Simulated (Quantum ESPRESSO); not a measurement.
# AlP: band edges, effective masses and transport

How do electrons and holes move in AlP? Find the band edges, their curvature and the transport coefficients against doping.

Main program and level: Quantum ESPRESSO 7.5; DFT LDA, scalar-relativistic, plane waves, GBRV ultrasoft pseudopotentials.

The database entry behind the starting cell differs from later determinations by our own check (0.1 to 0.3 % short, probably kX units), so it need not match the best structure at ambient conditions.

### Step 1. Set-up

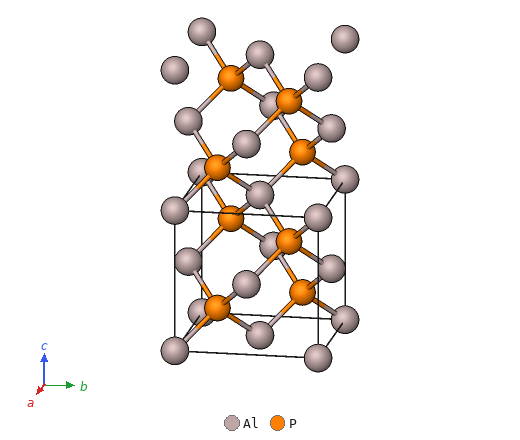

The cell as given, slightly off an axis (aluminium light grey, phosphorus orange). 1×1×2 cells are drawn. This picture shows the conventional cell, with its axes. Bonds to atoms that aren't drawn are left out. Some periodic images of atoms are drawn too.

### Step 2. A first look on a coarse mesh

A coarse mesh with broad smearing shows cheaply whether there is a gap and how far the cell is from rest. The later settings follow from it.

The input, probe.in:

```
&control
   calculation = 'scf'
   prefix = 'x'
   outdir = './tmp'
   pseudo_dir = './pseudo'
   tprnfor = .true.
   tstress = .true.
   verbosity = 'high'
/
&system
   ibrav = 0
   nat = 2
   ntyp = 2
   ecutwfc = 40.0
   ecutrho = 240.0
   occupations = 'smearing'
   smearing = 'gaussian'
   degauss = 0.01
/
&electrons
   conv_thr = 1.0d-07
   mixing_beta = 0.7
   electron_maxstep = 100
/
ATOMIC_SPECIES
 Al     26.9815  Al.upf
 P      30.9738  P.upf
CELL_PARAMETERS angstrom
     0.000000000    2.725500000    2.725500000
     2.725500000    0.000000000    2.725500000
     2.725500000    2.725500000    0.000000000
ATOMIC_POSITIONS crystal
 Al     0.000000000   0.000000000   0.000000000
 P      0.250000000   0.250000000   0.250000000
K_POINTS automatic
 6 6 6 0 0 0
```

The run is started by

```
> OMP_NUM_THREADS=1 mpirun -n 4 pw.x -nk 4 -in probe.in > probe.out
```

The log of the run:

```text
Program PWSCF v.7.5

     This program is part of the open-source Quantum ESPRESSO suite
     for quantum simulation of materials; please cite
         "P. Giannozzi et al., J. Phys.:Condens. Matter 21 395502 (2009);
         "P. Giannozzi et al., J. Phys.:Condens. Matter 29 465901 (2017);
         "P. Giannozzi et al., J. Chem. Phys. 152 154105 (2020);
     in publications or presentations arising from this work. More details at

     Message from routine setup:
     using ibrav=0 with symmetry is DISCOURAGED, use correct ibrav instead

     G-vector sticks info
     --------------------
     sticks:   dense  smooth     PW     G-vecs:    dense   smooth      PW
     Sum         871     583    187                17153     9377    1639

     Using Slab Decomposition

     bravais-lattice index     =            0
     lattice parameter (alat)  =       7.2838  a.u.
     unit-cell volume          =     273.2531 (a.u.)^3
     number of atoms/cell      =            2
     number of atomic types    =            2
     number of electrons       =         8.00
     number of Kohn-Sham states=            8
     kinetic-energy cutoff     =      40.0000  Ry
     charge density cutoff     =     240.0000  Ry
     scf convergence threshold =      1.0E-07
     mixing beta               =       0.7000
     number of iterations used =            8  plain     mixing
     Exchange-correlation=  SLA  PZ   NOGX NOGC
                           (   1   1   0   0   0   0   0)

     celldm(1)=   7.283834  celldm(2)=   0.000000  celldm(3)=   0.000000
     celldm(4)=   0.000000  celldm(5)=   0.000000  celldm(6)=   0.000000

     crystal axes: (cart. coord. in units of alat)
               a(1) = (   0.000000   0.707107   0.707107 )
               a(2) = (   0.707107   0.000000   0.707107 )
               a(3) = (   0.707107   0.707107   0.000000 )

     reciprocal axes: (cart. coord. in units 2 pi/alat)
               b(1) = ( -0.707107  0.707107  0.707107 )
               b(2) = (  0.707107 -0.707107  0.707107 )
               b(3) = (  0.707107  0.707107 -0.707107 )

     PseudoPot. # 1 for Al read from file:
     ./pseudo/Al.upf
     Pseudo is Ultrasoft + core correction, Zval =  3.0
     Using radial grid of  893 points,  3 beta functions with:
                l(1) =   0
                l(2) =   1
                l(3) =   2
     Q(r) pseudized with  8 coefficients,  rinner =    0.900   0.900   0.900
                                                       0.900   0.900

     PseudoPot. # 2 for P  read from file:
     ./pseudo/P.upf
     Pseudo is Ultrasoft + core correction, Zval =  5.0
     Using radial grid of  903 points,  6 beta functions with:
                l(1) =   0
                l(2) =   0
                l(3) =   1
                l(4) =   1
                l(5) =   2
                l(6) =   2
     Q(r) pseudized with  8 coefficients,  rinner =    1.300   1.300   1.300
                                                       1.300   1.300

     atomic species   valence    mass     pseudopotential
     Al                3.00    26.98150     Al( 1.00)
     P                 5.00    30.97380     P ( 1.00)

     24 Sym. Ops. (no inversion) found

                                    s                        frac. trans.

      isym =  1     identity

 cryst.   s( 1) = (     1          0          0      )
                  (     0          1          0      )
                  (     0          0          1      )

 cart.    s( 1) = (  1.0000000 -0.0000000  0.0000000 )
                  ( -0.0000000  1.0000000  0.0000000 )
                  ( -0.0000000  0.0000000  1.0000000 )

      isym =  2     180 deg rotation - cart. axis [0,0,1]

 cryst.   s( 2) = (     0          1         -1      )
                  (     1          0         -1      )
                  (     0          0         -1      )

 cart.    s( 2) = ( -1.0000000  0.0000000  0.0000000 )
                  (  0.0000000 -1.0000000  0.0000000 )
                  (  0.0000000 -0.0000000  1.0000000 )

      isym =  3     180 deg rotation - cart. axis [0,1,0]

 cryst.   s( 3) = (     0         -1          1      )
                  (     0         -1          0      )
                  (     1         -1          0      )

 cart.    s( 3) = ( -1.0000000 -0.0000000 -0.0000000 )
                  (  0.0000000  1.0000000 -0.0000000 )
                  (  0.0000000  0.0000000 -1.0000000 )

      isym =  4     180 deg rotation - cart. axis [1,0,0]

 cryst.   s( 4) = (    -1          0          0      )
                  (    -1          0          1      )
                  (    -1          1          0      )

 cart.    s( 4) = (  1.0000000  0.0000000 -0.0000000 )
                  ( -0.0000000 -1.0000000 -0.0000000 )
                  ( -0.0000000 -0.0000000 -1.0000000 )

      isym =  5     120 deg rotation - cart. axis [-1,-1,-1]

 cryst.   s( 5) = (     0          0          1      )
[...]
cart.    s( 5) = (  0.0000000  1.0000000 -0.0000000 )
[...]
isym =  6     120 deg rotation - cart. axis [-1,1,1]

 cryst.   s( 6) = (     1         -1          0      )
[...]
cart.    s( 6) = ( -0.0000000 -1.0000000 -0.0000000 )
[...]
isym =  7     120 deg rotation - cart. axis [1,1,-1]

 cryst.   s( 7) = (    -1          1          0      )
[...]
cart.    s( 7) = ( -0.0000000  1.0000000  0.0000000 )
[...]
isym =  8     120 deg rotation - cart. axis [1,-1,1]

 cryst.   s( 8) = (     0          0         -1      )
[...]
cart.    s( 8) = (  0.0000000 -1.0000000  0.0000000 )
[...]
isym =  9     120 deg rotation - cart. axis [1,1,1]

 cryst.   s( 9) = (     0          1          0      )
[...]
cart.    s( 9) = ( -0.0000000  0.0000000  1.0000000 )
[...]
isym = 10     120 deg rotation - cart. axis [-1,1,-1]

 cryst.   s(10) = (    -1          0          1      )
[...]
cart.    s(10) = (  0.0000000 -0.0000000  1.0000000 )
[...]
isym = 11     120 deg rotation - cart. axis [1,-1,-1]

 cryst.   s(11) = (     1          0         -1      )
[...]
cart.    s(11) = (  0.0000000  0.0000000 -1.0000000 )
[...]
isym = 12     120 deg rotation - cart. axis [-1,-1,1]

 cryst.   s(12) = (     0         -1          0      )
[...]
cart.    s(12) = ( -0.0000000 -0.0000000 -1.0000000 )
[...]
occupation numbers
     1.0000   1.0000   1.0000   1.0000   0.0000   0.0000   0.0000   0.0000

          k = 0.1179 0.1179-0.1179 (  1173 PWs)   bands (ev):

    -6.3803   2.9649   4.6318   4.6318   8.3465   9.7699   9.7699  10.4014

     occupation numbers
     1.0000   1.0000   1.0000   1.0000   0.0000   0.0000   0.0000   0.0000

          k = 0.2357 0.2357-0.2357 (  1167 PWs)   bands (ev):

    -5.5767   0.4650   4.2516   4.2516   7.7713   9.8285   9.8285  12.6425

     occupation numbers
     1.0000   1.0000   1.0000   1.0000   0.0000   0.0000   0.0000   0.0000

          k =-0.3536-0.3536 0.3536 (  1170 PWs)   bands (ev):

    -4.9727  -0.7502   4.0991   4.0991   7.5321   9.6011   9.6012  12.9555

     occupation numbers
     1.0000   1.0000   1.0000   1.0000   0.0000   0.0000   0.0000   0.0000

          k = 0.2357 0.0000-0.0000 (  1171 PWs)   bands (ev):

    -6.2767   3.1464   4.1144   4.1144   8.3335   9.4192  10.6419  10.6419

     occupation numbers
     1.0000   1.0000   1.0000   1.0000   0.0000   0.0000   0.0000   0.0000

          k = 0.3536 0.1179-0.1179 (  1164 PWs)   bands (ev):

    -5.6259   1.2138   3.5067   3.6776   8.1456   9.7146  10.5384  11.2014

     occupation numbers
     1.0000   1.0000   1.0000   1.0000   0.0000   0.0000   0.0000   0.0000

          k =-0.2357-0.4714 0.4714 (  1165 PWs)   bands (ev):

    -4.8519  -0.3876   2.8275   3.6525   8.0644   9.8395  10.7229  12.1602

     occupation numbers
     1.0000   1.0000   1.0000   1.0000   0.0000   0.0000   0.0000   0.0000

          k =-0.1179-0.3536 0.3536 (  1166 PWs)   bands (ev):

    -5.0705   0.0174   2.5969   4.0373   8.4880   9.8750  10.4324  12.4652

     occupation numbers
     1.0000   1.0000   1.0000   1.0000   0.0000   0.0000   0.0000   0.0000

          k = 0.0000-0.2357 0.2357 (  1175 PWs)   bands (ev):

[...]
occupation numbers
[...]
k = 0.4714 0.0000-0.0000 (  1174 PWs)   bands (ev):

[...]
occupation numbers
[...]
k =-0.1179-0.5893 0.5893 (  1169 PWs)   bands (ev):

[...]
occupation numbers
[...]
k =-0.0000-0.4714 0.4714 (  1141 PWs)   bands (ev):

[...]
occupation numbers
[...]
k =-0.7071 0.0000 0.0000 (  1162 PWs)   bands (ev):

    -4.2955  -0.5157   2.7304   2.7304   6.3118   7.1962  15.7607  15.7612

     occupation numbers
     1.0000   1.0000   1.0000   1.0000   0.0000   0.0000   0.0000   0.0000

          k =-0.2357-0.4714 0.7071 (  1173 PWs)   bands (ev):

    -4.9384   0.3861   2.1382   3.2461   8.6222   9.5904  10.2544  12.9838

     occupation numbers
     1.0000   1.0000   1.0000   1.0000   0.0000   0.0000   0.0000   0.0000

          k =-0.1179-0.3536 0.5893 (  1164 PWs)   bands (ev):

    -4.4629  -0.1972   1.6777   2.8442   8.8241   9.7191  11.6476  12.4187

     occupation numbers
     1.0000   1.0000   1.0000   1.0000   0.0000   0.0000   0.0000   0.0000

          k =-0.7071 0.2357 0.0000 (  1166 PWs)   bands (ev):

    -4.2558  -0.2456   1.9031   2.1398   8.0835   9.0622  12.4108  12.7504

     occupation numbers
     1.0000   1.0000   1.0000   1.0000   0.0000   0.0000   0.0000   0.0000

     the Fermi energy is     5.7167 ev

!    total energy              =     -22.29261365 Ry
     estimated scf accuracy    <       0.00000007 Ry
     smearing contrib. (-TS)   =      -0.00000000 Ry
     internal energy E=F+TS    =     -22.29261365 Ry

     The total energy is F=E-TS. E is the sum of the following terms:
     one-electron contribution =       3.52192333 Ry
     hartree contribution      =       1.83541771 Ry
     xc contribution           =     -10.18124417 Ry
     ewald contribution        =     -17.46871052 Ry

     convergence has been achieved in   5 iterations

     Forces acting on atoms (cartesian axes, Ry/au):

     atom    1 type  1   force =    -0.00000000   -0.00000000    0.00000000
     atom    2 type  2   force =     0.00000000    0.00000000   -0.00000000
     The non-local contrib.  to forces
     atom    1 type  1   force =     0.00000000   -0.00000000    0.00000000
     atom    2 type  2   force =     0.00000000    0.00000000    0.00000000
     The ionic contribution  to forces
     atom    1 type  1   force =     0.00000000   -0.00000000   -0.00000000
     atom    2 type  2   force =    -0.00000000    0.00000000   -0.00000000
     The local contribution  to forces
     atom    1 type  1   force =     0.00000000    0.00000000   -0.00000000
     atom    2 type  2   force =     0.00000000    0.00000000    0.00000000
     The core correction contribution to forces
     atom    1 type  1   force =     0.00000000    0.00000000    0.00000000
     atom    2 type  2   force =     0.00000000    0.00000000    0.00000000
     The Hubbard contrib.    to forces
     atom    1 type  1   force =     0.00000000    0.00000000    0.00000000
     atom    2 type  2   force =     0.00000000    0.00000000    0.00000000
     The SCF correction term to forces
     atom    1 type  1   force =    -0.00000000    0.00000000    0.00000000
     atom    2 type  2   force =     0.00000000   -0.00000000   -0.00000000

     Total force =     0.000000     Total SCF correction =     0.000000

     Computing stress (Cartesian axis) and pressure

          total   stress  (Ry/bohr**3)                   (kbar)     P=       -8.66
  -0.00005887  -0.00000000  -0.00000000           -8.66       -0.00       -0.00
   0.00000000  -0.00005887  -0.00000000            0.00       -8.66       -0.00
  -0.00000000   0.00000000  -0.00005887           -0.00        0.00       -8.66

     kinetic stress (kbar)   2418.64      0.00      0.00
                                0.00   2418.64      0.00
                                0.00     -0.00   2418.64

     local   stress (kbar)   -843.99     -0.00     -0.00
                               -0.00   -843.99     -0.00
                               -0.00     -0.00   -843.99

     nonloc. stress (kbar)   2283.93      0.00     -0.00
                               -0.00   2283.93     -0.00
                               -0.00     -0.00   2283.93

     hartree stress (kbar)    329.36      0.00      0.00
                                0.00    329.36      0.00
                                0.00      0.00    329.36

     exc-cor stress (kbar)   1731.69      0.00      0.00
                                0.00   1731.69      0.00
                                0.00      0.00   1731.69

     corecor stress (kbar)  -2793.55     -0.00     -0.00
                               -0.00  -2793.55     -0.00
                               -0.00     -0.00  -2793.55

     ewald   stress (kbar)  -3134.74      0.00      0.00
                                0.00  -3134.74      0.00
                                0.00      0.00  -3134.74

     hubbard stress (kbar)      0.00      0.00      0.00
                                0.00      0.00      0.00
                                0.00      0.00      0.00

     DFT-D   stress (kbar)      0.00      0.00      0.00
[...]
XDM     stress (kbar)      0.00      0.00      0.00
[...]
dft-nl  stress (kbar)      0.00      0.00      0.00
                                0.00      0.00      0.00
                                0.00      0.00      0.00

     TS-vdW  stress (kbar)      0.00      0.00      0.00
                                0.00      0.00      0.00
                                0.00      0.00      0.00

     MDB     stress (kbar)      0.00      0.00      0.00
                                0.00      0.00      0.00
                                0.00      0.00      0.00

     3D-RISM stress (kbar)      0.00      0.00      0.00
                                0.00      0.00      0.00
                                0.00      0.00      0.00

     Writing all to output data dir ./tmp/x.save/ :
     XML data file, charge density, pseudopotentials, collected wavefunctions

   JOB DONE.
```

Wall time 2.2 s (4 MPI ranks of Intel Xeon Platinum 8488C (Sapphire Rapids), shared host); peak memory 0.08 GiB; 7.7 s of CPU time.

Numbers from this step:

* free energy: -303.3065 eV
* energy per atom: -151.6532 eV
* volume per atom: 20.25 Å³
* pressure: -0.866 GPa
* gap on the ground-state mesh: 1.430 eV

The cell starts near rest (-0.9 GPa), and the mesh shows a gap of 1.43 eV.

[end of part 1 of 4]

[Launcher and loader lines and one remark on files are left out of these logs.]

[Logs are printed without paths, hosts, clocks, repeated set-up lines and the standing remarks that a program may print on its own settings, such as how far it seeks lower states.]

[Hosts, paths, dates, database ids (printed as entryN), source tags and the programs' standing remarks are cut or masked in the printed files.]
